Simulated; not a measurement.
# Band gap of GaN (P6_3mc) from density functionals to GW

What gap does each level of theory give for GaN (P6_3mc), and in what time?

Calculated with an electronic-structure code; density functionals, hybrids and G0W0, plane waves, PAW.

The database entry behind the starting cell has ideal inner coordinates that were not refined, so it need not match the best structure at ambient conditions.

### 1. The structure

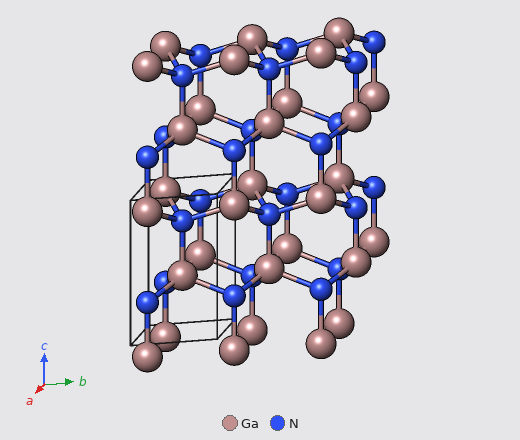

The starting structure, seen slightly off an axis (gallium pink, nitrogen blue). 2×3×2 cells are drawn. Some periodic images of atoms are drawn too.

The cell and positions come from the Crystallography Open Database and are kept as given unless a step says otherwise. The default PAW set here is soft_1. Its files were made with PBE; for other functionals the partial waves and projectors stay those of PBE.

### 2. LDA on the 12×12×4 mesh

This step: DFT, LDA, plane waves, PAW.

input.yaml reads:

```yaml
crystal:
  lattice:
    - [3.19, 0.0, 0.0]
    - [-1.595, 2.7626210381, 0.0]
    - [0.0, 0.0, 5.189]
  atoms:
    - { symbol: Ga, position: [0.6666666667, 0.3333333333, 0.0] }
    - { symbol: Ga, position: [0.3333333333, 0.6666666667, 0.5] }
    - { symbol: "N", position: [0.6666666667, 0.3333333333, 0.375] }
    - { symbol: "N", position: [0.3333333333, 0.6666666667, 0.875] }
kpoints:
  mp_grid: { grid: [12, 12, 4] }
  band_path:
    path:
      - [0.0, 0.0, 0.0]
      - [0.5, 0.0, 0.0]
      - [0.33333333, 0.33333333, 0.0]
      - [0.0, 0.0, 0.5]
      - [0.5, 0.0, 0.5]
      - [0.33333333, 0.33333333, 0.5]
    npoints: 1
hamiltonian:
  xc: lda
  pseudopotentials: { kind: paw, paw: { folder: "./paw" } }
scf:
  occupations: { method: fixed }
  n_extra_bands: 5
output:
  eigenvalues: true
```

Launch:

```console
> dft run input.yaml --threads 3 --pin off --max-ram 92160MiB --backend cuda --events-out ev --progress --plain --runs-dir out --devices 1 --max-vram 13GiB
```

Numbers of over 12 decimals in the logs are rounded to 6 here.

The log of the run:

```text
Warning: <dir> the record states the generating functional pbe (its physics header spells it `PBE`), which answers neither for hamiltonian.xc's functional nor for the lda family's — results may be inconsistent (PPs are generated against a specific XC)
Warning: <dir> the record states the generating functional pbe (its physics header spells it `PBE`), which answers neither for hamiltonian.xc's functional nor for the lda family's — results may be inconsistent (PPs are generated against a specific XC)
scf.n_extra_bands = 5 over 18 filled bands (N_el = 36.0): the run solves 23 bands
GPUs: using 1 of 1 available (devices: 1).
Engine: dft, x86_64-unknown-linux-gnu
Pseudopotentials: kind: paw
Pseudopotential: Ga, paw, valence charge 13, recommended cutoff 420 eV (normal), <dir>
Pseudopotential: N, paw, valence charge 5, recommended cutoff 420 eV (normal), <dir>
Functional definition: SPW92
  exchange = slater_x
  correlation = pw_c
device memory: the entry about to start is reckoned to put 1.6 GiB on a device that reports 48.2 GiB free (of which the cap on the GPU budget leaves the run 13.0 GiB)
GPU FFT provider: cuFFT
GPU libraries: cuBLAS 13.8.2, cuFFT 12.4.0, cuSOLVER 12.3.4
Crystal: 4 atoms, lattice volume = 45.729 Å³
Basis set: ecut = 420 eV, 917 PW (Γ)
Bands: 23, of which v1, the nominal top of the filled ones, is band 18 counted from 1 (17 counted from 0)
Symmetry: 12 space group operations
Space group: P63mc (ITA 186), of the structure as read, at distance tolerance 3.6e-5 Å
k-points: 57 of 576 (time reversal used)
Non-local potential: Ga, projectors of the file, l = 0: 2, l = 1: 2, l = 2: 3, l = 3: 1
Non-local potential: N, projectors of the file, l = 0: 2, l = 1: 2, l = 2: 1
PAW form: soft (Blöchl's): semilocal exchange-correlation on the pseudo side does not see the compensation charge
PAW frozen core: Ga, regenerated for the run's functional, and the local potential with it (the file was generated under x = pbe(κ = 0.804, μ = 0.219515), c = pbe(β = 0.066725))
PAW frozen core: N, regenerated for the run's functional, and the local potential with it (the file was generated under x = pbe(κ = 0.804, μ = 0.219515), c = pbe(β = 0.066725))
PAW one-centre angular grid: Ga, 590 points (default); XC on 64 Gauss nodes
PAW one-centre angular grid: N, 110 points (default); XC on 64 Gauss nodes
Initial density: superposition of atomic densities (chi_scale 0.1, normalization cell, long waves kept (reshape's long-wave potential 0.00 eV rms))
Initial wavefunctions: pseudopotential atomic-orbital guess
GPU buffer pool allocated for 20736 grid points (all kernels)
GPU transforms: local potential and band sums: pruned to the plane-wave sphere, on 24×24×36
Functional: x = slater, c = lda
SCF iter   1: F=—  HF=-8165.381103 eV  |F-HF|=—  |Δ(HF+E_count)|=         —  Δρ=1.03e-1  dr2=4.19e0  ethr=3.10e-3  ⟨swp⟩=4.0  Hψ=4668  notcnv=0  defer=51
preconditioner: auto → Resta (q_TF=auto, 2.622 Å⁻¹)  ε∞=4.6  [insulator: Δε(μ)=2.732 eV  Ē_g=17.469 eV  n_scr=22 (ndim 8)  ℏωp=32.9 eV  f_vac=0.000  ε∞_Penn≈4.6]
SCF iter   2: F=—  HF=-8164.319754 eV  |F-HF|=—  |Δ(HF+E_count)|=    1.06e0  Δρ=4.41e-2  dr2=4.76e-1  ethr=3.10e-3  ⟨swp⟩=2.1  Hψ=2372  notcnv=0  defer=107
SCF iter   3: F=—  HF=-8164.199249 eV  |F-HF|=—  |Δ(HF+E_count)|=   1.21e-1  Δρ=1.66e-2  dr2=9.69e-2  ethr=1.32e-3  ⟨swp⟩=2.0  Hψ=1632  notcnv=0  defer=168
SCF iter   4: F=—  HF=-8164.166649 eV  |F-HF|=—  |Δ(HF+E_count)|=   3.26e-2  Δρ=2.69e-3  dr2=4.09e-3  ethr=2.69e-4  ⟨swp⟩=3.0  Hψ=2375  notcnv=0  defer=168
SCF iter   5: F=—  HF=-8164.165011 eV  |F-HF|=—  |Δ(HF+E_count)|=   1.64e-3  Δρ=2.36e-3  dr2=1.40e-3  ethr=1.14e-5  ⟨swp⟩=2.0  Hψ=2390  notcnv=0  defer=169
SCF iter   6: F=—  HF=-8164.165312 eV  |F-HF|=—  |Δ(HF+E_count)|=   3.01e-4  Δρ=6.32e-4  dr2=1.32e-4  ethr=3.90e-6  ⟨swp⟩=2.6  Hψ=2040  notcnv=0  defer=169
SCF iter   7: F=—  HF=-8164.165171 eV  |F-HF|=—  |Δ(HF+E_count)|=   1.41e-4  Δρ=9.95e-5  dr2=4.79e-6  ethr=3.66e-7  ⟨swp⟩=2.4  Hψ=2130  notcnv=0  defer=57
SCF iter   8: F=—  HF=-8164.165316 eV  |F-HF|=—  |Δ(HF+E_count)|=   1.45e-4  Δρ=1.18e-5  dr2=5.47e-8  ethr=2.78e-10  ⟨swp⟩=6.7  Hψ=6635  notcnv=0
SCF iter   9: F=-8164.165316 eV  HF=-8164.165316 eV  |F-HF|=1.82e-11  |Δ(HF+E_count)|=   2.97e-8  Δρ=1.26e-6  dr2=6.83e-10  ethr=1.52e-10  ⟨swp⟩=1.0  Hψ=3847  notcnv=0
SCF 1 converged in 9 iterations: F = -8164.165316 eV  dr2 = 6.83e-10
[...]
device memory: the entry about to start is reckoned to put 0.9 GiB on a device that reports 45.9 GiB free (of which the cap on the GPU budget leaves the run 13.0 GiB)
NSCF: frozen V_eff on 6 k-points
SCF converged after 9 iterations
Free energy (F): -8164.165316 eV
Harris-Foulkes:  -8164.165316 eV  (|F-HF|=1.82e-11)
Internal energy: -8164.165316 eV  (E = F + TS)
E sigma→0 (E₀):  -8164.165316 eV
Fermi energy:    9.307278 eV
--- Per-component energies (eV) ---
  E_band       = -25.871296
  E_kinetic    = 480.865262
  E_local      = -2840.713842  (includes V_loc(G=0)·N_el)
  E_nonlocal   = -103.787230
  E_hartree    = 1789.541261
  E_xc         = -242.647437
  E_vxc        = -261.547956  (∫ρ·V_xc dr)
  E_paw        = -4078.533239  (= ΣΔE_a)
  E_vpaw       = -879.772040  (= ΣTr[D̂ρ^β])
  E_aug_tail   = 0.001405  (compensation charges beyond the density's cutoff)
  E_ewald      = -3172.508547
  E_core_change = 3.617051  (= ΣΔE_core)
  E_smearing   = -0.000000  (= −TS)
  E_closure    = 0.000000  (closes the sum)
  Σ components = -8164.165316   (vs F -8164.165316, Δ=0.00e0)
--- Band table (eV; the first three rows and the last of 57) ---
  k-point 0: bands = [... 14 lower, 8.2504, 9.2400, 9.3073, 9.3073, 11.2082, 13.4457, 18.3376, 19.0026, ... 1 higher]
  k-point 1: bands = [... 14 lower, 8.3984, 8.3984, 9.1454, 9.1454, 12.3795, 13.5577, 17.9517, 18.6782, ... 1 higher]
  k-point 2: bands = [... 14 lower, 8.7649, 8.7649, 8.7649, 8.7649, 13.4739, 13.4739, 17.6187, 17.6187, ... 1 higher]
  k-point 56: bands = [... 14 lower, 5.0790, 5.0790, 7.7969, 7.7969, 15.6063, 15.6063, 16.4623, 16.4623, ... 1 higher]
```

Wall time 17 s (1 × NVIDIA H100 80GB HBM3 (shared by 6 runs) with 3 threads of AMD EPYC 7R13 (Zen 3), shared host); peak memory 0.87 GiB.

This step gave:

- gap: 1.901 eV
- valence top at: Γ
- conduction bottom at: Γ
- least direct gap: 1.901 eV

Over mesh and listed points the gap is 1.901 eV, direct, at k = Γ. The program's warnings for this run: pseudo functional mismatch.

### 3. PBE on the 12×12×4 mesh

Levels along a band path and on the mesh show where this functional puts the band edges.

This step: DFT, PBE, plane waves, PAW.

input.yaml reads:

```yaml
crystal:
  lattice:
    - [3.19, 0.0, 0.0]
    - [-1.595, 2.7626210381, 0.0]
    - [0.0, 0.0, 5.189]
  atoms:
    - { symbol: Ga, position: [0.6666666667, 0.3333333333, 0.0] }
    - { symbol: Ga, position: [0.3333333333, 0.6666666667, 0.5] }
    - { symbol: "N", position: [0.6666666667, 0.3333333333, 0.375] }
    - { symbol: "N", position: [0.3333333333, 0.6666666667, 0.875] }
kpoints:
  mp_grid: { grid: [12, 12, 4] }
  band_path:
    path:
      - [[0.0, 0.0, 0.0], [0.5, 0.0, 0.0], [0.33333333, 0.33333333, 0.0], [0.0, 0.0, 0.0], [0.0, 0.0, 0.5], [0.5, 0.0, 0.5], [0.33333333, 0.33333333, 0.5], [0.0, 0.0, 0.5]]
      - [[0.5, 0.0, 0.5], [0.5, 0.0, 0.0]]
      - [[0.33333333, 0.33333333, 0.5], [0.33333333, 0.33333333, 0.0]]
    npoints: 10
hamiltonian:
  xc: pbe
  pseudopotentials: { kind: paw, paw: { folder: "./paw" } }
scf:
  occupations: { method: fermi_dirac, width: 0.02 }
  n_extra_bands: 5
output:
  eigenvalues: true
  write_density: true
  write_potential: true
  elf: true
  volumetric_format: npy
```

The log of the run:

```text
[...]
GPUs: using 1 of 1 available (devices: 1).
[...]
GPU FFT provider: cuFFT
GPU libraries: cuBLAS 13.8.2, cuFFT 12.4.0, cuSOLVER 12.3.4
Crystal: 4 atoms, lattice volume = 45.729 Å³
Basis set: ecut = 420 eV, 917 PW (Γ)
Bands: 23, of which v1, the nominal top of the filled ones, is band 18 counted from 1 (17 counted from 0)
Symmetry: 12 space group operations
[...]
k-points: 57 of 576 (time reversal used)
[...]
GPU buffer pool allocated for 20736 grid points (all kernels)
[...]
SCF iter   1: F=—  HF=-8337.205093 eV  |F-HF|=—  |Δ(HF+E_count)|=         —  Δρ=1.13e-1  dr2=5.08e0  ethr=3.10e-3  ⟨swp⟩=4.5  Hψ=5353  notcnv=0
[...]
SCF iter   9: F=-8335.825376 eV  HF=-8335.825376 eV  |F-HF|=2.70e-9  |Δ(HF+E_count)|=   1.34e-7  Δρ=2.32e-6  dr2=2.62e-9  ethr=2.48e-10  ⟨swp⟩=1.9  Hψ=4391  notcnv=0
SCF 1 converged in 9 iterations: F = -8335.825376 eV  dr2 = 2.62e-9
[...]
NSCF: frozen V_eff on 93 k-points, pencils in batches of 32, up to order 104
SCF converged after 9 iterations
Free energy (F): -8335.825376 eV
[...]
Internal energy: -8335.825376 eV  (E = F + TS)
E sigma→0 (E₀):  -8335.825376 eV
Fermi energy:    10.631931 eV
[...]
--- Band table (eV; the first three rows and the last of 57) ---
  k-point 0: bands = [... 14 lower, 8.6338, 9.6139, 9.6777, 9.6777, 11.5692, 13.9216, 18.8619, 19.5625, ... 1 higher]
  k-point 1: bands = [... 14 lower, 8.7802, 8.7802, 9.5181, 9.5181, 12.7663, 14.0254, 18.4748, 19.2399, ... 1 higher]
  k-point 2: bands = [... 14 lower, 9.1425, 9.1425, 9.1425, 9.1425, 13.9043, 13.9043, 18.1593, 18.1593, ... 1 higher]
  k-point 56: bands = [... 14 lower, 5.5074, 5.5074, 8.1860, 8.1860, 16.0941, 16.0941, 16.9758, 16.9758, ... 1 higher]
```

Elapsed: 19 s, on 1 × NVIDIA H100 80GB HBM3 (shared by 6 runs) with 3 threads; peak memory 0.92 GiB; 3.3 s of CPU time.

This step gave:

```yaml
filled_bands: 18
gap: 1.891 eV
valence_top_at: Γ
conduction_bottom_at: Γ
least_direct_gap: 1.891 eV
```

Over mesh and path the gap is 1.891 eV, direct, at k = Γ. PBE against LDA: 1.891 − 1.901 = −0.010 eV, with the same mesh, files and cutoff, and both edges at the same k points.

### 4. PBE+SOC on the 12×12×4 mesh

This run has two-component orbitals with spin-orbit coupling.

This step: DFT, PBE with spin-orbit coupling, plane waves, PAW.

input.yaml reads:

```yaml
crystal:
  lattice:
    - [3.19, 0.0, 0.0]
    - [-1.595, 2.7626210381, 0.0]
    - [0.0, 0.0, 5.189]
  atoms:
    - { symbol: Ga, position: [0.6666666667, 0.3333333333, 0.0] }
    - { symbol: Ga, position: [0.3333333333, 0.6666666667, 0.5] }
    - { symbol: "N", position: [0.6666666667, 0.3333333333, 0.375] }
    - { symbol: "N", position: [0.3333333333, 0.6666666667, 0.875] }
kpoints:
  mp_grid: { grid: [12, 12, 4] }
  band_path:
    path:
      - [0.0, 0.0, 0.0]
      - [0.5, 0.0, 0.0]
      - [0.33333333, 0.33333333, 0.0]
      - [0.0, 0.0, 0.5]
      - [0.5, 0.0, 0.5]
      - [0.33333333, 0.33333333, 0.5]
    npoints: 1
hamiltonian:
  xc: pbe
  pseudopotentials: { kind: paw_fr, paw: { folder: "./paw" } }
scf:
  occupations: { method: fixed }
  n_extra_bands: 10
magnetization:
  noncollinear: true
  spin_orbit: true
output:
  eigenvalues: true
```

The log of the run:

```text
[...]
GPUs: using 1 of 1 available (devices: 1).
[...]
non-collinear run that drives no moment, with spin-orbit: no starting moment large enough to seed its density (crystal.atoms[].spin), no starting occupations that ask for one, no magnetisation constraint and no magnetic field, so the semilocal B_xc is pinned to zero
[...]
GPU FFT provider: cuFFT
[...]
k-point 0: bands = [... 32 lower, 9.6746, 9.6746, 9.6804, 9.6804, 11.5688, 11.5688, 13.9210, 13.9210, ... 6 higher]
  k-point 1: bands = [... 32 lower, 9.5122, 9.5122, 9.5228, 9.5228, 12.7657, 12.7657, 14.0247, 14.0247, ... 6 higher]
  k-point 2: bands = [... 32 lower, 9.1509, 9.1509, 9.1509, 9.1509, 13.9034, 13.9034, 13.9034, 13.9034, ... 6 higher]
  k-point 56: bands = [... 32 lower, 8.1816, 8.1816, 8.1883, 8.1883, 16.0800, 16.0800, 16.1057, 16.1057, ... 6 higher]
[key lines of the parts left out:]
SCF converged after 9 iterations
Magnetization: |M| = 0.0000 μB,  M = (+0.0000, +0.0000, +0.0000) μB
Free energy (F): -8335.985911 eV
Fermi energy:    9.680379 eV
```

It took 15 s on 1 × NVIDIA H100 80GB HBM3 (shared by 6 runs) with 3 threads; peak memory 0.94 GiB.

This step gave:

```
gap                  : 1.888 eV
valence top at       : Γ
conduction bottom at : Γ
least direct gap     : 1.888 eV
```

Over mesh and listed points the gap is 1.888 eV, direct, at k = Γ. PBE+SOC against PBE: 1.888 − 1.891 = −0.003 eV, with the same mesh, set of files (read in its fully relativistic form for the spin-orbit run) and cutoff, and both edges at the same k points. The spin-orbit run sees mesh and listed points alone, so its gap is an upper bound: the coupling can move an edge off these points, the more so as this crystal has no centre of inversion, and the change over the zone, its sign included where it is small, is not known.

### 5. r2SCAN on the 12×12×4 mesh

r2SCAN is a meta-GGA: it depends on the kinetic-energy density as well as on the density and its gradient.

This step: DFT, r2SCAN, plane waves, PAW.

input.yaml, as its differences from that of step 4:

```diff
@@ -22,11 +22,12 @@
 hamiltonian:
-  xc: pbe
-  pseudopotentials: { kind: paw_fr, paw: { folder: "./paw" } }
+  xc: r2scan
+  pseudopotentials: { kind: paw, paw: { folder: "./paw" } }
 scf:
   occupations: { method: fixed }
-  n_extra_bands: 10
-magnetization:
-  noncollinear: true
-  spin_orbit: true
+  n_extra_bands: 5
 output:
   eigenvalues: true
+  write_density: true
+  write_potential: true
+  elf: true
+  volumetric_format: npy
```

The log of the run:

```text
[...]
GPUs: using 1 of 1 available (devices: 1).
[...]
GPU FFT provider: cuFFT
GPU libraries: cuBLAS 13.8.2, cuFFT 12.4.0, cuSOLVER 12.3.4
Crystal: 4 atoms, lattice volume = 45.729 Å³
Basis set: ecut = 500 eV, 1141 PW (Γ), exchange–correlation on 96×96×160 points (64 copies of the dense FFT grid, shifted against one another)
[...]
--- Band table (eV; the first three rows and the last of 57) ---
  k-point 0: bands = [... 14 lower, 8.3250, 9.3376, 9.3997, 9.3997, 11.7058, 14.1962, 19.3346, 19.9560, ... 1 higher]
  k-point 1: bands = [... 14 lower, 8.4757, 8.4757, 9.2357, 9.2357, 12.9129, 14.2953, 18.9204, 19.6738, ... 1 higher]
  k-point 2: bands = [... 14 lower, 8.8489, 8.8489, 8.8489, 8.8489, 14.1327, 14.1327, 18.5791, 18.5791, ... 1 higher]
  k-point 56: bands = [... 14 lower, 5.1384, 5.1384, 7.8621, 7.8621, 16.4077, 16.4077, 17.2400, 17.2400, ... 1 higher]
[key lines of the parts left out:]
SCF converged after 9 iterations
Free energy (F): -8352.778286 eV
Fermi energy:    9.399675 eV
```

Elapsed: 15 s, on 1 × NVIDIA H100 80GB HBM3 (shared by 6 runs) with 3 threads; peak memory 0.94 GiB.

This step gave:

* gap: 2.306 eV
* valence top at: Γ
* conduction bottom at: Γ
* least direct gap: 2.306 eV

Over mesh and listed points the gap is 2.306 eV, direct, at k = Γ. r2SCAN against PBE: 2.306 − 1.891 = +0.415 eV. The runs also differ in plane-wave cutoff (420 eV and 500 eV), so how much of this comes from the functional alone is not known.

### 6. HSE06 on the 6×6×4 mesh

HSE06 mixes in a quarter of exact exchange at short range.

This step: DFT, HSE06, plane waves, PAW.

input.yaml, as its differences from that of step 5:

```diff
@@ -11,3 +11,3 @@
 kpoints:
-  mp_grid: { grid: [12, 12, 4] }
+  mp_grid: { grid: [6, 6, 4] }
   band_path:
@@ -22,3 +22,3 @@
 hamiltonian:
-  xc: r2scan
+  xc: hse06
   pseudopotentials: { kind: paw, paw: { folder: "./paw" } }
```

The log of the run:

```text
[...]
GPUs: using 1 of 1 available (devices: 1).
[...]
davidson cushion auto → on  (no smearing: the cushion is to keep the highest requested band from converging to the state above it; pin scf.eigensolver.cushion to override)
[...]
GPU FFT provider: cuFFT
GPU libraries: cuBLAS 13.8.2, cuFFT 12.4.0, cuSOLVER 12.3.4
Crystal: 4 atoms, lattice volume = 45.729 Å³
Basis set: ecut = 420 eV, 917 PW (Γ)
[...]
Fermi energy:    8.847782 eV
[...]
--- Band table (eV; the first three rows and the last of 21) ---
  k-point 0: bands = [... 14 lower, 7.7184, 8.7865, 8.8478, 8.8478, 11.9966, 14.5159, 19.7865, 20.3023, ... 1 higher]
  k-point 1: bands = [... 14 lower, 7.8762, 7.8762, 8.6746, 8.6746, 13.1982, 14.6270, 19.3377, 20.0018, ... 1 higher]
  k-point 2: bands = [... 14 lower, 8.2676, 8.2676, 8.2676, 8.2676, 14.4781, 14.4781, 18.9217, 18.9217, ... 1 higher]
  k-point 20: bands = [... 14 lower, 4.3613, 4.3613, 7.2508, 7.2508, 16.7269, 16.7269, 17.5262, 17.5262, ... 1 higher]
[key lines of the parts left out:]
Free energy (F): -8336.815767 eV
```

Run time: 35 s. Hardware: 1 × NVIDIA H100 80GB HBM3 (shared by 6 runs) with 3 threads; peak memory 1.4 GiB; 17 s of CPU time.

Numbers from this step:

```yaml
gap: 3.149 eV
valence_top_at: Γ
conduction_bottom_at: Γ
least_direct_gap: 3.149 eV
exact_exchange_fraction: 0.25
```

Over mesh and listed points the gap is 3.149 eV, direct, at k = Γ. HSE06 against PBE: 3.149 − 1.891 = +1.258 eV. The runs also differ in mesh (12×12×4 and 6×6×4), so how much of this comes from the functional alone is not known.

### 7. PBE0 on the 6×6×4 mesh

PBE0 mixes in a quarter of exact exchange at all distances.

This step: DFT, PBE0, plane waves, PAW.

input.yaml, as its differences from that of step 6:

```diff
@@ -22,3 +22,3 @@
 hamiltonian:
-  xc: hse06
+  xc: pbe0
   pseudopotentials: { kind: paw, paw: { folder: "./paw" } }
@@ -29,5 +29 @@
   eigenvalues: true
-  write_density: true
-  write_potential: true
-  elf: true
-  volumetric_format: npy
```

The log of the run:

```text
[...]
GPUs: using 1 of 1 available (devices: 1).
[...]
GPU FFT provider: cuFFT
GPU libraries: cuBLAS 13.8.2, cuFFT 12.4.0, cuSOLVER 12.3.4
Crystal: 4 atoms, lattice volume = 45.729 Å³
Basis set: ecut = 420 eV, 917 PW (Γ)
Bands: 23, of which v1, the nominal top of the filled ones, is band 18 counted from 1 (17 counted from 0)
Symmetry: 12 space group operations
[...]
k-points: 21 of 144 (time reversal used)
[...]
Fermi energy:    8.473867 eV
[...]
--- Band table (eV; the first three rows and the last of 21) ---
  k-point 0: bands = [... 14 lower, 7.3329, 8.4161, 8.4739, 8.4739, 12.3134, 14.8693, 20.1762, 20.6807, ... 1 higher]
  k-point 1: bands = [... 14 lower, 7.4914, 7.4914, 8.2968, 8.2968, 13.5373, 14.9818, 19.7258, 20.3791, ... 1 higher]
  k-point 2: bands = [... 14 lower, 7.8851, 7.8851, 7.8851, 7.8851, 14.8364, 14.8364, 19.3030, 19.3030, ... 1 higher]
  k-point 20: bands = [... 14 lower, 3.9414, 3.9414, 6.8622, 6.8622, 17.0961, 17.0961, 17.9033, 17.9033, ... 1 higher]
[key lines of the parts left out:]
Free energy (F): -8337.025830 eV
```

Run time: 26 s. Hardware: 1 × NVIDIA H100 80GB HBM3 (shared by 6 runs) with 3 threads; peak memory 1.4 GiB; 21 s of CPU time.

Numbers from this step:

```
gap                     : 3.840 eV
valence top at          : Γ
conduction bottom at    : Γ
least direct gap        : 3.840 eV
exact-exchange fraction : 0.25
```

Over mesh and listed points the gap is 3.840 eV, direct, at k = Γ. PBE0 against HSE06: 3.840 − 3.149 = +0.691 eV, with the same mesh, files and cutoff, and both edges at the same k points.

[end of part 1 of 2]

[Paths, hosts, dates, memory and timing lines, banners, echoed tables and standing remarks are left out of the program output.]

[Logs are printed without paths, hosts, clocks, repeated set-up lines and the standing remarks that a program may print on its own settings, such as how far it seeks lower states.]

[Runs of the session that timed out or met a known fault of the program may be left out.]

[Cells called generated may have been cut or substituted from an entry of the Crystallography Open Database or the Materials Project.]

[Hosts, paths, dates, database ids (printed as entryN), source tags and the programs' standing remarks are cut or masked in the printed files.]

[Where an RPA ε∞ is given, it is that of the G0W0 mesh and is not shown converged in it. Names of k-points follow the symmetry that the program found, which can be lower than the space group named. Band edges on a path are those of the sampled points; other points can move an edge, and change direct to indirect where valleys lie close.]

[Hybrid gaps are those of their k-mesh and are not shown converged in it.]
